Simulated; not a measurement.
# The vacancy V_F (site 2) in YF3 (Pnma) at charge −1, part 2 of 2

Aim: the structure, spin and electronic states of V_F (site 2) in YF3 (Pnma) with charge −1. The model is a cell of 64 host atoms with 1 F taken out.

Plane-wave PAW DFT, PBEsol; relaxation and single points of a defect supercell at fixed charge in a uniform background.

So far: The structure; Relaxation, PBEsol.

## (3) Single point

Level of this step: plane-wave PAW DFT, PBEsol; single point of a charged defect supercell on the structure relaxed with PBEsol.

Defect states can disperse in a cell of this size, so the energy is taken again at a 2×2×2 shifted mesh, on the relaxed structure. This run also reports how far each state near the gap is spread.

The sampling is now a 2×2×2 shifted mesh.

qm1.point/input.yaml reads:

```yaml
crystal:
  checkpoint: "../qm1.relax.run"
  host: checkpoint
total_charge: -1
basis:
  ecutwfc: 420
  xc_grid: 2
hamiltonian:
  xc: pbesol
kpoints:
  mp_grid: { grid: [2, 2, 2], shift: [0.5, 0.5, 0.5] }
scf:
  occupations: { method: fermi_dirac, width: 0.01 }
  max_iter: 100
output:
  forces: true
  eigenvalues: true
  charged_corrections:
    epsilon: [2.82, 2.74, 2.68]
    static_epsilon: [10.04, 9.91, 15.72]
    defect_position: [0.614101, 0.449042, 0.689005]
  eigenstates: { localisation: true }
  populations: true
  band_densities: [{ bands: [v1, v1] }, { bands: [c1, c1] }]
  write_density: true
  write_potential: true
  volumetric_format: npy
  elf: true
checkpoint:
  read: "../qm1.relax.run"
  write: "../qm1.point.run"
  compress: false
  write_wavefunctions: false
  write_every: 100000
```

On the command line:

```bash
$ dft run input.yaml --threads 4 --pin off --max-ram 7536MiB --backend cpu --events-out ev --progress --plain --runs-dir out
```

Numbers of over 12 decimals in the logs are rounded to 6 here.

Output:

```text
[...]
crystal.checkpoint: the structure is that of <dir>, a `relax` run, at its step 7: its result, under pbesol at a charge of -1 e; 63 atoms read, 0 with a starting moment; crystal.structure_sha256 for this input is
[...]
Crystal: 63 atoms, lattice volume = 756.720 Å³
Basis set: ecut = 420 eV, 14795 PW (Γ), exchange–correlation on 128×128×120 points (8 copies of the dense FFT grid, shifted against one another)
Bands: 316, of which v1, the nominal top of the filled ones, is band 253 counted from 1 (252 counted from 0)
Symmetry: 1 space group operations
[...]
k-points: 4 of 8 (time reversal used)
[...]
Stability of the state it starts from, as read at its close in the unpolarized treatment: not read negative (Ritz values of 1 − χ₀K, real part plus size of imaginary part, from 1.1 to 1.8, by its mixing steps under no symmetry)
[...]
iter 1 solved again at ethr=4.55e-8 eV; its pass at ethr=3.10e-3 eV (dr2=2.30e-4 eV) is discarded
[...]
SCF iter   4: F=-98458.300213 eV  HF=-98458.300213 eV  |F-HF|=2.10e-8  |Δ(HF+E_count)|=   1.27e-7  Δρ=3.32e-6  dr2=7.98e-8  ethr=1.98e-11  ⟨swp⟩=6.0  Hψ=7606  notcnv=0
SCF 1 converged in 4 iterations: F = -98458.300213 eV  dr2 = 7.98e-8
[...]
SCF converged after 4 iterations
Free energy (F): -98458.300213 eV
[...]
Internal energy: -98458.300213 eV  (E = F + TS)
E sigma→0 (E₀):  -98458.300213 eV
Fermi energy:    12.377903 eV
[...]
--- Forces (eV/Å), atoms counted from 1 ---
  atom   1  Y     -0.00348674     0.00667396    -0.01154208
  atom   2  Y     -0.00647488    -0.00267962    -0.00739998
  [... 19 atoms left out ...]
  atom  22  F      0.00295852    -0.00052918     0.00080361
  [... 5 atoms left out ...]
  atom  28  F      0.00012946     0.00507024    -0.00146811
  [... 7 atoms left out ...]
  atom  36  Y      0.00207209     0.00811280    -0.00626087
  atom  37  Y      0.00277217    -0.01227193     0.01172647
  [... 2 atoms left out ...]
  atom  40  Y      0.01470327     0.01561185    -0.00297586
  [... 1 atom left out ...]
  atom  42  F     -0.00442088     0.00361565    -0.00113465
  [... 4 atoms left out ...]
  atom  47  F     -0.00230113    -0.00353552    -0.00154990
  [... 2 atoms left out ...]
  atom  50  F      0.00376948    -0.00293047     0.00526249
  atom  51  F     -0.00357864     0.00130651     0.00474159
  [... 7 atoms left out ...]
  atom  59  F      0.00942263     0.00766681     0.00134223
  [... 4 atoms left out ...]
  max |Σ_I F_I| component: 1.06e-4 eV/Å
[...]
F Makov-Payne    = n/a  (the rows are of the electrons' constant alone; dft place-levels tells what screens the charge)
[...]
--- Band table (eV) ---
[...]
[... further k-points left out ...]
--- Löwdin populations: 63 sites ---
  site symbol       q [e]
     0      Y      9.6502
     1      Y      9.6517
  [... 19 atoms left out ...]
    21      F      7.4382
  [... 5 atoms left out ...]
    27      F      7.4152
  [... 7 atoms left out ...]
    35      Y      9.9148
    36      Y      9.8896
  [... 2 atoms left out ...]
    39      Y      9.8818
  [... 1 atom left out ...]
    41      F      7.4081
  [... 4 atoms left out ...]
    46      F      7.4030
  [... 2 atoms left out ...]
    49      F      7.4296
    50      F      7.4404
  [... 7 atoms left out ...]
    58      F      7.4045
  [... 4 atoms left out ...]
  spilling = 0.002849 (of n_electrons = 506.000000)
--- Band densities, each state counted as filled ---
  window                                       electrons  max residual (eV)  cut levels
  bands: [v1, v1]                               2.000000             3.0e-9           0
  bands: [c1, c1]                               2.000000             8.2e-5           0
```

Elapsed: 64 s, on 4 threads of Arm Neoverse V2, shared host; peak memory 4.3 GiB; 4.2 min of CPU time.

Under PBEsol at a 2×2×2 shifted mesh the largest force component on this structure is 0.02 eV/Å.

States next to the filling edge at the first k-point, on the run's own zero (eigenstates.tsv). The participation number counts the atoms that a state is spread over, of 63; bands count from 0.

```tsv
spin	band	energy (eV)	occupation	participation	largest share on	share
both	247	5.324	2.00	24.9	F10	0.08
both	248	5.340	2.00	22.3	F62	0.11
both	249	5.359	2.00	24.5	F41	0.09
both	250	5.387	2.00	11.9	F49	0.24
both	251	5.466	2.00	4.1	F18	0.47
both	252	11.547	2.00	8.1	Y36	0.20
both	253	13.210	0.00	10.3	Y8	0.26
both	254	13.421	0.00	23.3	Y38	0.09
both	255	13.452	0.00	23.0	Y7	0.12
both	256	13.492	0.00	28.2	Y1	0.08
both	257	13.544	0.00	29.5	Y2	0.07
```

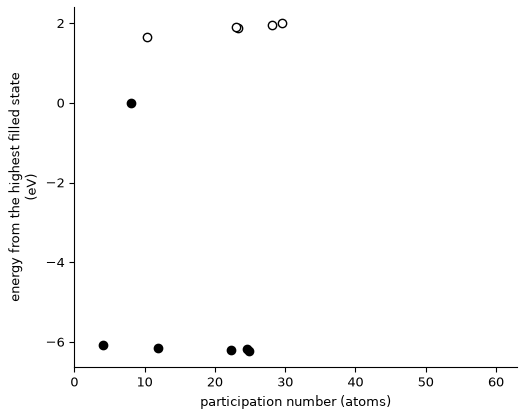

States next to the filling edge at the first k-point: energy against spread. Filled marks are occupied, open marks empty.

Under PBEsol at the first k-point of a 2×2×2 shifted mesh, the highest filled state is spread over 8 of 63 atoms, and the lowest empty one, 1.66 eV above it, is spread over 10 of 63 atoms.

Valence electrons by atom (Löwdin), nearest atoms first, with the excess over far atoms of the same element, which can also hold differences between inequivalent host sites (the log counts sites from 0):

```tsv
atom	distance from the centre (Å)	electrons	excess
Y40	2.16	9.882	0.231
Y37	2.17	9.890	0.239
Y36	2.20	9.915	0.264
F47	2.51	7.403	-0.032
F28	2.57	7.415	-0.020
F22	2.57	7.438	0.003
F42	2.60	7.408	-0.027
F59	2.65	7.404	-0.031
```

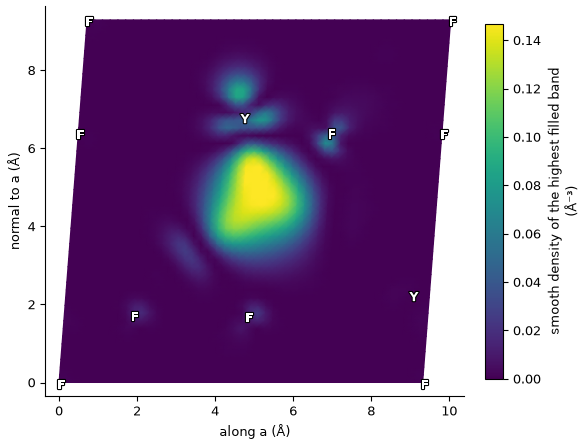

Smooth density of the highest filled band in the ab plane at fractional z = 0.689, through the centre, with atoms of Y and F within 0.45 Å of it.

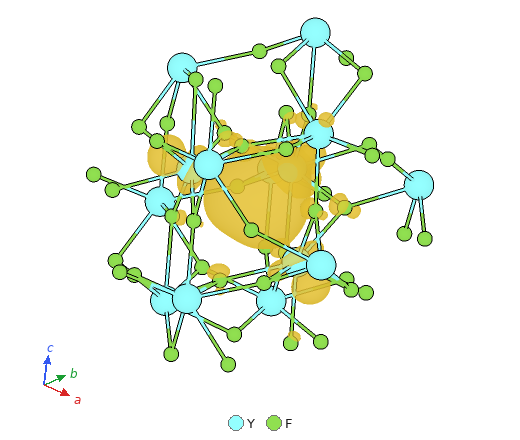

Surface of smooth density of the highest filled band = 0.026 Å⁻³, which holds about 70 % of the integral of its size. Atoms within 5.5 Å of the centre are drawn.

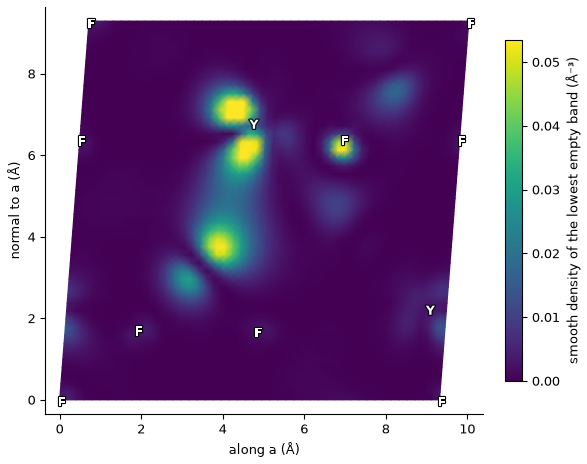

Smooth density of the lowest empty band in the ab plane at fractional z = 0.689, through the centre, with atoms of Y and F within 0.45 Å of it.

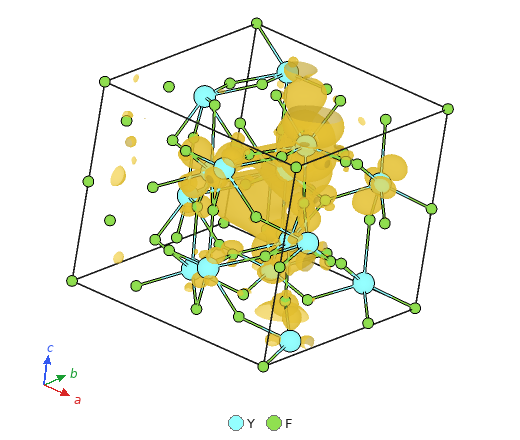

Surface of smooth density of the lowest empty band = 0.0069 Å⁻³, which holds about 70 % of the integral of its size. Bonds to atoms that aren't drawn are left out.

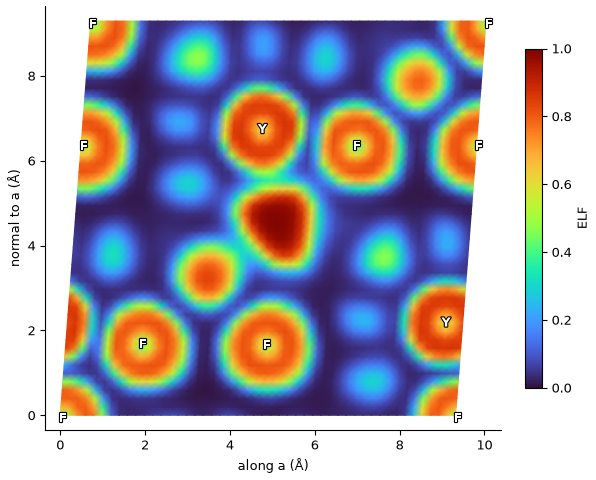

ELF in the ab plane at fractional z = 0.689, through the centre, with atoms of Y and F within 0.45 Å of it. It is the smooth field of the valence electrons, not physical close to the nuclei.

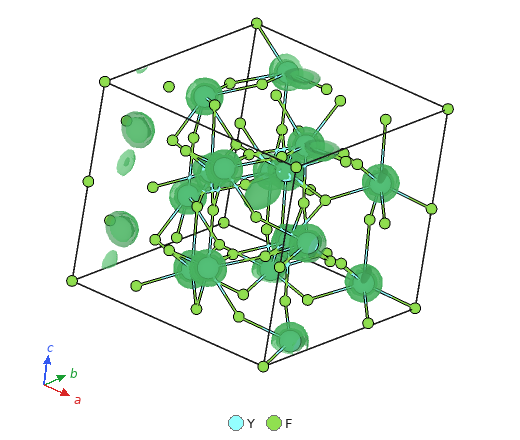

Surface of ELF = 0.85. Bonds to atoms that aren't drawn are left out.

From the caveats of place-levels on the PBEsol run of this state at a 2×2×2 shifted mesh, each cut to its opening words:

- charge −1: its displacements don't fall off away from the defect: farther atoms stand 0.028 Å off the host's places

## (4) What came out

| Property | Result |
| --- | --- |
| charge | −1 |
| total moment | none, the run has no spin polarisation |
| energy gained in the first finished relaxation of this state as set up | 1.01 eV, from the randomly displaced start |
| largest displacement from the ideal sites | 0.14 Å |
| atoms nearest to the centre | Y 2.16, Y 2.17, Y 2.20, F 2.51, F 2.57, F 2.57, F 2.60 Å |
| correction by place-levels, image charge and alignment (PBEsol) | 0.27 eV |
| highest filled state at the first k-point | spread over 8 of 63 atoms |
| lowest empty state at the first k-point | 1.66 eV above it, spread over 10 of 63 atoms |

**Reading.** At charge −1 the cell relaxes by 1.01 eV from its start (a figure that depends in part on that start) in its first finished relaxation; after the last one (PBEsol) atoms stand up to 0.14 Å from the ideal sites; at the first k-point the highest filled state is spread over 8 of 63 atoms and the lowest empty one lies 1.66 eV above it. place-levels (PBEsol) holds charge −1 at 0 μB, and puts (0/−1) at 6.56 eV above the valence top, with a gap of 7.89 eV. The energy fell by 1.013 eV from the randomly displaced start; against the sites as typed, Y37 ends farthest off, by 0.14 Å, once the mean shift is taken out. Against a neutral run at the same places, place-levels reads the difference in charge as narrow (1.07 Å where it is widest against the cell, wide from 1.61 Å); the carrier so read can be that of either run. Limits: the images are only 8.7 Å apart; PBEsol makes the gap too small and tends to spread out bound carriers.

[Logs are printed without paths, hosts, clocks, repeated set-up lines and the standing remarks that a program may print on its own settings, such as how far it seeks lower states.]

[Hosts, paths, dates, database ids (printed as entryN), source tags and the programs' standing remarks are cut or masked in the printed files.]

[A defect's name tells the site on which it was built; relaxed atoms can leave that site.]

[For some hosts the program warned that the k-mesh of the response run may be too coarse for force constants and the static dielectric constant; such warnings are not shown here.]
